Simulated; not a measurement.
# BGeN (quintet): correlated methods under varied settings

Aim: run BGeN (quintet) at one geometry under a spread of methods and options, and see what each costs and gives.

Program: an electronic-structure code, Gaussian basis. Level of theory: the settings change from run to run. These are calculated values, not measurements.

41 further runs of the same task are left out: 32 that didn't finish, 9 set aside as unsound or not needed.

### Step 1. The geometry

The geometry is a PBE0/def2-TZVP stationary point (not a proven minimum) of the parent state, kept for this charge and spin. No spin-orbit coupling is included. The filled d shell of Ge may be among the frozen orbitals whatever the setting's name suggests; the logs give the count.

3 atoms, charge 0, spin multiplicity 5.

Atoms are counted from 1 here; the program's logs count them from 0.

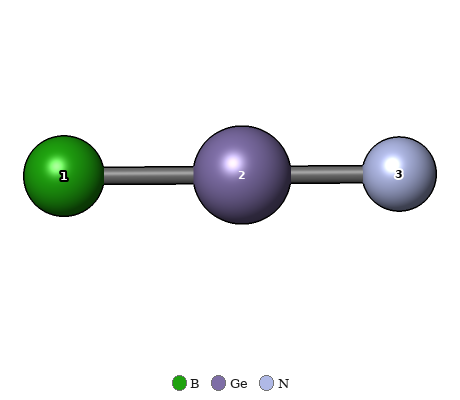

The structure; boron green, germanium purple, nitrogen light blue; atoms are numbered from 1 in the order of the file.

### Step 2. BCCD(T) on ROHF/cc-pVDZ

in.yaml

```yaml
crystal:
  periodic: [false, false, false]
  atoms:
    - {symbol: B, position_ang: [0.000000, 0.000000, 1.831000]}
    - {symbol: Ge, position_ang: [0.000000, 0.000000, -0.074500]}
    - {symbol: N, position_ang: [0.000000, 0.000000, -1.756500]}
basis:
  gaussian: {orbitals: cc-pVDZ}
magnetization: {spin_polarized: false, initial_magnetization: 4}
correlation: {method: bccd_t, electrons: outside_noble_gas, diis_vectors: 2}
output: {forces: true}
```

Started as:

```sh
$ dft run in.yaml --threads 1 --pin off --events-out ev --progress --plain --max-ram 2393MiB
```

Output, shortened:

```text
Functional definition: HF
  name "HF"
  cite "Fock, Z. Phys. 61, 126 (1930) doi:10.1007/BF01340294"
  parent pbe
[...]
598 factors; integrals over basis functions are off by at most 1.0e-3 eV
[...]
mean field -58619.20637999 eV, -2154.2161009395 hartree, gradient 2.6e-6 eV, S^2 6.000000; 10 other end points of the search recorded, 0 dependent functions left out
[...]
determinant -58619.20637999 eV, -2154.2161009395 hartree, with singles and doubles -58626.72823171 eV, -2154.4925238915 hartree
determinant -58617.80349779 eV, -2154.1645459695 hartree, with singles and doubles -58625.02465119 eV, -2154.4299184624 hartree
determinant -58617.44447926 eV, -2154.1513522821 hartree, with singles and doubles -58625.32915166 eV, -2154.4411086483 hartree
determinant -58615.85676886 eV, -2154.0930050008 hartree, with singles and doubles -58623.36657279 eV, -2154.3689852050 hartree
determinant -58615.17781963 eV, -2154.0680540770 hartree, with singles and doubles -58622.41097938 eV, -2154.3338677950 hartree
16 core orbitals not correlated: weight in the atoms' cores, before any rotation towards them, 0.996 or more for the frozen orbitals, at most 0.005 for the correlated occupied ones
reference -58619.20637999 eV, -2154.2161009395 hartree; 8, 4 occupied and 31, 35 virtual orbitals, 598 factors
second order -6.65697935 eV of doubles, -0.09615221 eV of singles
cycle   1  -7.47248998 eV  change    4.9e-2 eV  update   3.5e-2
[...]
cycle  28  -7.50164147 eV  change   -7.1e-8 eV  update   6.0e-7
perturbative correction -0.41513090 eV, -0.0152557792 hartree
[...]
Total energy: -58627.12315237 eV, -2154.5070369581 hartree
Atom 0 at     0.000000     0.000000     1.831000 Å, force     0.000000     0.000000     0.303589 eV/Å
Atom 1 at     0.000000     0.000000    -0.074500 Å, force    -0.000000     0.000000     3.766443 eV/Å
Atom 2 at     0.000000     0.000000    -1.756500 Å, force    -0.000000     0.000000    -4.070032 eV/Å
Dipole moment:    -0.000000     0.000000     0.119156 e Å
```

Run time: 71 s. Hardware: 1 thread of Intel Xeon at 2.50GHz, shared host.

From the report: correlation -7.9168 eV; largest double amplitude 0.07.

### Step 3. CCSD(T) on UHF/6-31G

in.yaml

```yaml
crystal:
  periodic: [false, false, false]
  atoms:
    - {symbol: B, position_ang: [0.000000, 0.000000, 1.831000]}
    - {symbol: Ge, position_ang: [0.000000, 0.000000, -0.074500]}
    - {symbol: N, position_ang: [0.000000, 0.000000, -1.756500]}
basis:
  gaussian: {orbitals: 6-31G}
magnetization: {spin_polarized: true, initial_magnetization: 4}
correlation: {method: ccsd_t, electrons: all, diis_vectors: 2}
accuracy: high
```

The command is unchanged.

Output, shortened:

```text
Functional definition: HF
  name "HF"
  cite "Fock, Z. Phys. 61, 126 (1930) doi:10.1007/BF01340294"
  parent pbe
[...]
881 factors; integrals over basis functions are off by at most 4.3e-9 eV
[...]
mean field -58610.14335134 eV, -2153.8830407796 hartree, gradient 2.9e-8 eV, S^2 6.288787; 14 other end points of the search recorded, 0 dependent functions left out
determinant -58610.14335134 eV, -2153.8830407796 hartree, with singles and doubles -58620.12230742 eV, -2154.2497606515 hartree
determinant -58608.97449886 eV, -2153.8400862434 hartree, with singles and doubles -58619.09971802 eV, -2154.2121811844 hartree
determinant -58608.58457781 eV, -2153.8257569092 hartree, with singles and doubles -58618.13256390 eV, -2154.1766389260 hartree
determinant -58607.23261848 eV, -2153.7760733199 hartree, with singles and doubles -58616.77053530 eV, -2154.1265852980 hartree
determinant -58607.15486270 eV, -2153.7732158480 hartree, with singles and doubles -58616.81929945 eV, -2154.1283773477 hartree
determinant -58606.84420070 eV, -2153.7617992301 hartree, with singles and doubles -58616.80288121 eV, -2154.1277739884 hartree
determinant -58606.74214265 eV, -2153.7580486659 hartree, with singles and doubles -58616.89811470 eV, -2154.1312737545 hartree
reference -58610.14335134 eV, -2153.8830407796 hartree; 24, 20 occupied and 23, 27 virtual orbitals, 881 factors
second order -9.61240989 eV of doubles, -0.00000000 eV of singles
cycle   1  -9.97830192 eV  change    6.5e-4 eV  update   5.2e-3
[...]
cycle  38  -9.99116664 eV  change    2.3e-9 eV  update   2.9e-9
perturbative correction -0.29172135 eV, -0.0107205618 hartree
Total energy: -58620.42623933 eV, -2154.2609299433 hartree
```

Run time: 1.9 min. Hardware: 1 thread of Intel Xeon at 2.50GHz, shared host; peak memory 0.29 GiB.

From the report: ⟨S²⟩ of the determinant 6.289 (pure quintet: 6.00); correlation -10.2829 eV; T1 0.032; largest double amplitude 0.10.

### Step 4. BCCD on UHF/cc-pVDZ

Edit in.yaml of step 3 so:

```diff
@@ -7,5 +7,5 @@
 basis:
-  gaussian: {orbitals: 6-31G}
+  gaussian: {orbitals: cc-pVDZ}
 magnetization: {spin_polarized: true, initial_magnetization: 4}
-correlation: {method: ccsd_t, electrons: all, diis_vectors: 2}
-accuracy: high
+hamiltonian: {pseudopotentials: {relativity: none}}
+correlation: {method: bccd, electrons: valence}
```

The command is unchanged.

Output, shortened:

```text
Functional definition: HF
  name "HF"
  cite "Fock, Z. Phys. 61, 126 (1930) doi:10.1007/BF01340294"
  parent pbe
[...]
598 factors; integrals over basis functions are off by at most 1.0e-3 eV
[...]
mean field -58619.60783373 eV, -2154.2308540923 hartree, gradient 2.9e-6 eV, S^2 6.251652; 14 other end points of the search recorded, 0 dependent functions left out
determinant -58619.60783373 eV, -2154.2308540923 hartree, with singles and doubles -58627.28492238 eV, -2154.5129818965 hartree
determinant -58618.23042860 eV, -2154.1802353875 hartree, with singles and doubles -58625.56884575 eV, -2154.4499172433 hartree
determinant -58618.22735212 eV, -2154.1801223289 hartree, with singles and doubles -58625.57240278 eV, -2154.4500479620 hartree
determinant -58618.13322579 eV, -2154.1766632499 hartree, with singles and doubles -58625.88624705 eV, -2154.4615815260 hartree
determinant -58618.09274192 eV, -2154.1751754954 hartree, with singles and doubles -58625.96007359 eV, -2154.4642946015 hartree
determinant -58616.57454096 eV, -2154.1193826389 hartree, with singles and doubles -58623.83880794 eV, -2154.3863395267 hartree
11 core orbitals not correlated: weight in the atoms' cores, before any rotation towards them, 1.000 or more for the frozen orbitals, at most 0.000 for the correlated occupied ones
reference -58619.60783373 eV, -2154.2308540923 hartree; 13, 9 occupied and 31, 35 virtual orbitals, 598 factors
second order -6.56511615 eV of doubles, -0.00000000 eV of singles
cycle   1  -7.61017279 eV  change    6.7e-2 eV  update   3.0e-2
[...]
cycle  12  -7.62907461 eV  change    1.1e-5 eV  update   2.3e-5
WARN: the results are in doubt because among natural orbitals full CI differs from the method by -0.092 eV
Total energy: -58627.23690834 eV, -2154.5112174132 hartree
In doubt: among natural orbitals full CI differs from the method by -0.092 eV
```

Wall time 69 s (1 thread of Intel Xeon at 2.50GHz, shared host).

From the report: ⟨S²⟩ of the determinant 6.252 (pure quintet: 6.00); correlation -7.6291 eV; largest double amplitude 0.07. Mind the lines of doubt at the end of the log.

### Step 5. All runs side by side

 † marks a result that the program doubts.

| level | correlated | functions | energy (eV) | time |
| --- | --- | --- | --- | --- |
| BCCD(T) on ROHF/cc-pVDZ | outside noble gas | 55 | -58627.1232 | 71 s |
| CCSD(T) on UHF/6-31G | all | 47 | -58620.4262 | 1.9 min |
| BCCD on UHF/cc-pVDZ † | valence | 55 | -58627.2369 | 69 s |

### Step 6. What came out

```
quantity                          value
    runs                              3
quickest    BCCD on UHF/cc-pVDZ †, 69 s
 slowest  CCSD(T) on UHF/6-31G, 1.9 min
```

Total energies in different bases, with other cores or another treatment of relativity can't be set against each other. The times lie within a factor of two.
